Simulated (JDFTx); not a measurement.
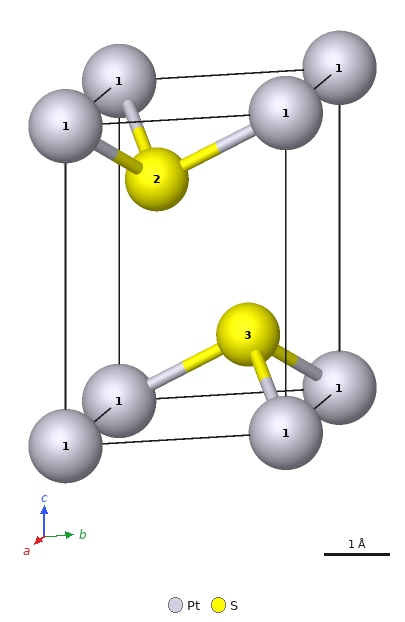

**Figure 1.** The structure as given in the input (ball-and-stick view of the cell of the calculation, seen slightly off an axis; atoms are numbered from 1 in the order of the input). Near neighbours in the crystal (not all of them lie inside the picture): Pt has 6 S at 2.34 Å; S has 3 Pt at 2.34 Å.

# Run report: PtS2, band-structure run

The run: band-structure run of PtS2 (P-3m1, 3 atoms in the cell). Method and program: Kohn-Sham DFT of a periodic cell, LDA, PseudoDojo-SR-LDA-0.4.1-standard, no spin polarisation (JDFTx 1.7.0 (patched build)).

The structure derives from an entry of the Crystallography Open Database.

The input:
```
lattice \
    6.6956776048    -3.3478388024     0.0000000000 \
    0.0000000000     5.7986269013     0.0000000000 \
    0.0000000000     0.0000000000     9.5219519968
coords-type Cartesian
ion Pt     0.0000000000     0.0000000000     0.0000000000 1
ion S      3.3478388027     1.9328756336     7.3604688935 1
ion S     -0.0000000003     3.8657512677     2.1614831033 1

ion-species pseudo/Pt.upf
ion-species pseudo/S.upf
elec-cutoff 38 304
elec-ex-corr lda-PW
elec-smearing Fermi 0.0018374661
elec-n-bands 22
electronic-minimize nIterations 30 energyDiffThreshold 1e-06
davidson-band-ratio 1.3
forces-output-coords Cartesian
include path.kpoints
symmetries none
fix-electron-density run.$VAR

dump-name bands.$VAR
dump End Ecomponents EigStats BandEigs Kpoints Forces
```

File path.kpoints:
```
kpoint +0.0000000000 +0.0000000000 +0.0000000000 0.020000000000
kpoint +0.0833333333 +0.0000000000 +0.0000000000 0.020000000000
kpoint +0.1666666667 +0.0000000000 +0.0000000000 0.020000000000
kpoint +0.2500000000 +0.0000000000 +0.0000000000 0.020000000000
kpoint +0.3333333333 +0.0000000000 +0.0000000000 0.020000000000
kpoint +0.4166666667 +0.0000000000 +0.0000000000 0.020000000000
kpoint +0.5000000000 +0.0000000000 +0.0000000000 0.020000000000
kpoint +0.4444444444 +0.1111111111 +0.0000000000 0.020000000000
kpoint +0.3888888889 +0.2222222222 +0.0000000000 0.020000000000
kpoint +0.3333333333 +0.3333333333 +0.0000000000 0.020000000000
kpoint +0.2857142857 +0.2857142857 +0.0000000000 0.020000000000
kpoint +0.2380952381 +0.2380952381 +0.0000000000 0.020000000000
kpoint +0.1904761905 +0.1904761905 +0.0000000000 0.020000000000
kpoint +0.1428571429 +0.1428571429 +0.0000000000 0.020000000000
kpoint +0.0952380952 +0.0952380952 +0.0000000000 0.020000000000
kpoint +0.0476190476 +0.0476190476 +0.0000000000 0.020000000000
kpoint +0.0000000000 +0.0000000000 +0.0000000000 0.020000000000
kpoint +0.0000000000 +0.0000000000 +0.1250000000 0.020000000000
kpoint +0.0000000000 +0.0000000000 +0.2500000000 0.020000000000
kpoint +0.0000000000 +0.0000000000 +0.3750000000 0.020000000000
kpoint +0.0000000000 +0.0000000000 +0.5000000000 0.020000000000
kpoint +0.0714285714 +0.0000000000 +0.5000000000 0.020000000000
kpoint +0.1428571429 +0.0000000000 +0.5000000000 0.020000000000
kpoint +0.2142857143 +0.0000000000 +0.5000000000 0.020000000000
kpoint +0.2857142857 +0.0000000000 +0.5000000000 0.020000000000
kpoint +0.3571428571 +0.0000000000 +0.5000000000 0.020000000000
kpoint +0.4285714286 +0.0000000000 +0.5000000000 0.020000000000
kpoint +0.5000000000 +0.0000000000 +0.5000000000 0.020000000000
kpoint +0.4583333333 +0.0833333333 +0.5000000000 0.020000000000
kpoint +0.4166666667 +0.1666666667 +0.5000000000 0.020000000000
kpoint +0.3750000000 +0.2500000000 +0.5000000000 0.020000000000
kpoint +0.3333333333 +0.3333333333 +0.5000000000 0.020000000000
kpoint +0.2916666667 +0.2916666667 +0.5000000000 0.020000000000
kpoint +0.2500000000 +0.2500000000 +0.5000000000 0.020000000000
kpoint +0.2083333333 +0.2083333333 +0.5000000000 0.020000000000
kpoint +0.1666666667 +0.1666666667 +0.5000000000 0.020000000000
kpoint +0.1250000000 +0.1250000000 +0.5000000000 0.020000000000
kpoint +0.0833333333 +0.0833333333 +0.5000000000 0.020000000000
kpoint +0.0416666667 +0.0416666667 +0.5000000000 0.020000000000
kpoint +0.0000000000 +0.0000000000 +0.5000000000 0.020000000000
kpoint +0.5000000000 +0.0000000000 +0.5000000000 0.020000000000
kpoint +0.5000000000 +0.0000000000 +0.3750000000 0.020000000000
kpoint +0.5000000000 +0.0000000000 +0.2500000000 0.020000000000
kpoint +0.5000000000 +0.0000000000 +0.1250000000 0.020000000000
kpoint +0.5000000000 +0.0000000000 +0.0000000000 0.020000000000
kpoint +0.3333333333 +0.3333333333 +0.0000000000 0.020000000000
kpoint +0.3333333333 +0.3333333333 +0.1250000000 0.020000000000
kpoint +0.3333333333 +0.3333333333 +0.2500000000 0.020000000000
kpoint +0.3333333333 +0.3333333333 +0.3750000000 0.020000000000
kpoint +0.3333333333 +0.3333333333 +0.5000000000 0.020000000000
```

Machine: 1 thread of Intel Xeon @ 2.90GHz (Ice Lake), 192 GiB of memory available, shared host.

Run as:
```bash
jdftx -c 1 -i bands.in -o bands.out
```

Log:
```
*************** JDFTx 1.7.0 (patched build) ***************

Input parsed successfully to the following command list (including defaults):
[... the input with its defaults ...]

---------- Initializing the Grid ----------
R =
[      6.69568     -3.34784            0  ]
[            0      5.79863            0  ]
[            0            0      9.52195  ]
unit cell volume = 369.697
G =
[   0.938394   0.541782         -0  ]
[          0    1.08356          0  ]
[          0         -0   0.659863  ]
Minimum fftbox size, Smin = [  56  56  76  ]
Chosen fftbox size, S = [  56  56  80  ]

---------- Initializing tighter grid for wavefunction operations ----------
R =
[      6.69568     -3.34784            0  ]
[            0      5.79863            0  ]
[            0            0      9.52195  ]
unit cell volume = 369.697
G =
[   0.938394   0.541782         -0  ]
[          0    1.08356          0  ]
[          0         -0   0.659863  ]
Minimum fftbox size, Smin = [  40  40  56  ]
Chosen fftbox size, S = [  40  40  56  ]

---------- Exchange Correlation functional ----------
Initalized Slater LDA exchange.
Initalized Perdew-Wang LDA correlation.

---------- Setting up pseudopotentials ----------
Width of ionic core gaussian charges (only for fluid interactions / plotting) set to 0

Reading pseudopotential file 'pseudo/Pt.upf':
  'Pt' pseudopotential, 'SLA  PW   NOGX NOGC' functional
  Generated using ONCVPSP code by D. R. Hamann
  18 valence electrons, 4 orbitals, 8 projectors, 1001 radial grid points, with lMax = 3
    5S    l: 0   occupation:  2.0   eigenvalue: -3.755851
    5P    l: 1   occupation:  6.0   eigenvalue: -2.068476
    5D    l: 2   occupation:  9.0   eigenvalue: -0.234291
    6S    l: 0   occupation:  1.0   eigenvalue: -0.219088
  Core radius for overlap checks: 1.88 bohrs.

Reading pseudopotential file 'pseudo/S.upf':
  'S' pseudopotential, 'SLA  PW   NOGX NOGC' functional
  Generated using ONCVPSP code by D. R. Hamann
  6 valence electrons, 2 orbitals, 6 projectors, 1001 radial grid points, with lMax = 2
    3S    l: 0   occupation:  2.0   eigenvalue: -0.635064
    3P    l: 1   occupation:  4.0   eigenvalue: -0.261175
  Core radius for overlap checks: 1.67 bohrs.

Initialized 2 species with 3 total atoms.

Folded 50 k-points by 1x1x1 to 50 k-points.

---------- Setting up k-points, bands, fillings ----------
No reducable k-points.
Computing the number of bands and number of electrons
Calculating initial fillings.
nElectrons:  30.000000   nBands: 22   nStates: 50

----- Setting up reduced wavefunction bases (one per k-point) -----
average nbasis = 4135.640 , ideal nbasis = 4136.329

---------- Setting up ewald sum ----------
Optimum gaussian width for ewald sums = 2.384177 bohr.
Real space sum over 1089 unit cells with max indices [  5  5  4  ]
Reciprocal space sum over 2873 terms with max indices [  6  6  8  ]

---------- Allocating electronic variables ----------
Reading n from file 'run.n' ... done
Initializing wave functions:  linear combination of atomic orbitals
Note: number of bands (22) exceeds available atomic orbitals (18)

----------- Band structure minimization -------------
Minimization will be done independently for each quantum number.

---- Minimization of quantum number:     0  [ +0.0000000 +0.0000000 +0.0000000 ]  0.040000000 ----
BandDavidson: Iter:   0  Eband: -0.015845770189486
BandDavidson: Iter:   1  Eband: -0.054878112967504  dEband: -3.903234e-02
BandDavidson: Iter:   2  Eband: -0.061166127055004  dEband: -6.288014e-03
BandDavidson: Iter:   3  Eband: -0.062366795985661  dEband: -1.200669e-03
[... 868 lines of inner loops ...]
BandDavidson: Iter:  11  Eband: -0.065522213533846  dEband: -1.008924e-06
BandDavidson: Iter:  12  Eband: -0.065522700735422  dEband: -4.872016e-07
BandDavidson: Converged (dEband<1.000000e-06)
	FillingsUpdate:  mu: +0.412365262  nElectrons: 30.000000

Dumping 'bands.eigStats' ...
	eMin: -3.269844 at state 20 ( [ +0.000000 +0.000000 +0.500000 ] spin 0 )
	HOMO: +0.395397 at state 14 ( [ +0.095238 +0.095238 +0.000000 ] spin 0 )
	mu  : +0.412365
	LUMO: +0.429939 at state 10 ( [ +0.285714 +0.285714 +0.000000 ] spin 0 )
	eMax: +0.828680 at state 0 ( [ +0.000000 +0.000000 +0.000000 ] spin 0 )
	HOMO-LUMO gap: +0.034542
	Optical gap  : +0.053515 at state 36 ( [ +0.125000 +0.125000 +0.500000 ] spin 0 )
Done!
```

Results in brief:

```csv
quantity,value
outcome,converged
space group (tolerance 0.01 Å),P-3m1 (164)
electrons treated,30
gap on the band path,0.94 eV
wall time,53 s
peak memory,0.14 GiB
```

Notes:

Spin–orbit coupling is left out, which matters for Pt.
